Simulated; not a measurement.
# HfTaCN (interface cell): what the fields show

```cif
data_structure
_symmetry_space_group_name_H-M 'P 1'
_symmetry_Int_Tables_number 1
_cell_length_a 3.1550
_cell_length_b 3.1550
_cell_length_c 25.4851
_cell_angle_alpha 90.000
_cell_angle_beta 60.294
_cell_angle_gamma 120.000
_cell_volume 180.18
loop_
_atom_site_label
_atom_site_type_symbol
_atom_site_fract_x
_atom_site_fract_y
_atom_site_fract_z
_atom_site_occupancy
C1 C 0.19965 0.59983 0.02535 1
Ta1 Ta 0.20431 0.10215 0.08698 1
C2 C 0.20674 0.60337 0.14903 1
Ta2 Ta 0.21912 0.10956 0.20922 1
C3 C 0.21899 0.60950 0.27174 1
Ta3 Ta 0.21755 0.10877 0.33454 1
C4 C 0.22718 0.61359 0.39521 1
Ta4 Ta 0.24964 0.12482 0.45349 1
N1 N 0.24002 0.62001 0.51782 1
Hf1 Hf 0.23833 0.11917 0.58065 1
N2 N 0.23981 0.61990 0.64286 1
Hf2 Hf 0.23126 0.11563 0.70698 1
N3 N 0.22495 0.61248 0.77066 1
Hf3 Hf 0.22590 0.11295 0.83296 1
N4 N 0.22192 0.61096 0.89619 1
Hf4 Hf 0.20099 0.10049 0.96258 1
```

Computed pressure about 3 GPa in this cell.

Method: DFT r2SCAN, scalar-relativistic, plane waves, PAW.

In a PAW calculation such maps are meaningful between the atoms, not at the nuclei.

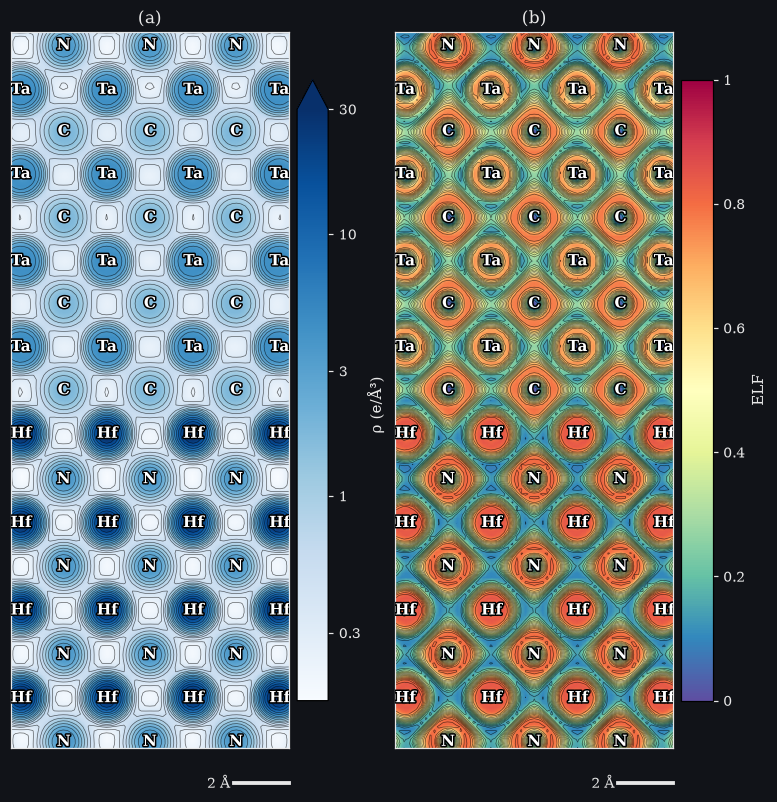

Figure 1. (a) valence pseudo-density; (b) electron localisation function on the (100) plane of the calculation cell.

Read the bonding off the picture.

- Atoms in the plane: C, Ta, N and Hf.
- Ta–C (2.19 Å): ρ is about 0.6 e/Å³ halfway; the ELF peaks at about 0.75 in the valence shell of C, 0.7 Å from its nucleus, and is about 0.25 at the midpoint.
- Hf–N (2.24 Å): ρ at the midpoint is about 0.53 e/Å³; the ELF peaks at about 0.80 in the valence shell of N, 0.6 Å from its nucleus, and drops to about 0.15 between the two atoms (no localised pair shows between them).
- Hf–C (2.25 Å): the density is about 0.56 e/Å³ at the midpoint; the ELF peaks at about 0.75 in the valence shell of C, 0.7 Å from its nucleus, and is about 0.20 at the midpoint (no localised pair shows between them).
- Ta–N (2.26 Å): ρ is about 0.48 e/Å³ halfway; the ELF peaks at about 0.80 in the valence shell of N, 0.7 Å from its nucleus, and is about 0.15 at the midpoint (no localised pair shows between them).
- Ta–Ta (3.08 Å): ρ is about 0.26 e/Å³ halfway; the ELF is about 0.30 at the midpoint (no shared electron pair shows on this line).
- Between the atoms the lowest density in this plane is 0.17 e/Å³.
- The features right at Ta and Hf lie inside the PAW spheres, where the map follows smoothed inner orbitals and isn't to be read closely.

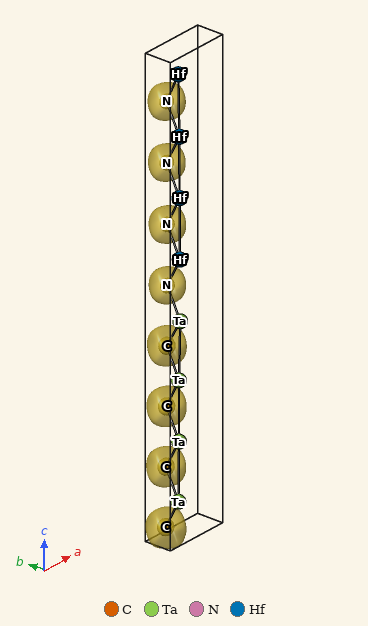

Figure 2. Isosurface of the ELF at 0.6 (yellow), seen slightly off an axis. Only the valence region is drawn (cores and ρ < 0.01 e/Å³ removed). Sticks mark near contacts.

Identify the bonds, lone pairs and shells in this picture.

The ELF exceeds this value in four regions wrapped around C (the valence shell of each) and four regions wrapped around N (the valence shell of each), counted in one cell of 16 atoms. Any copies at cell faces, edges or corners count once.

Does the calculation make it a metal, or give it a gap?

It is gapless in this calculation (a metal or semimetal).

Run time: the r2SCAN cell relaxation behind this (16 atoms in its input) took 28 min of wall time on 2 threads of Arm Neoverse V1, with a peak memory of 2.1 GiB. The command was `dft run input.yaml --threads 2 --pin off --max-ram 5120MiB --backend cpu --events-out ev --progress --plain --runs-dir out`. The host was shared with other jobs. The program was a development build.
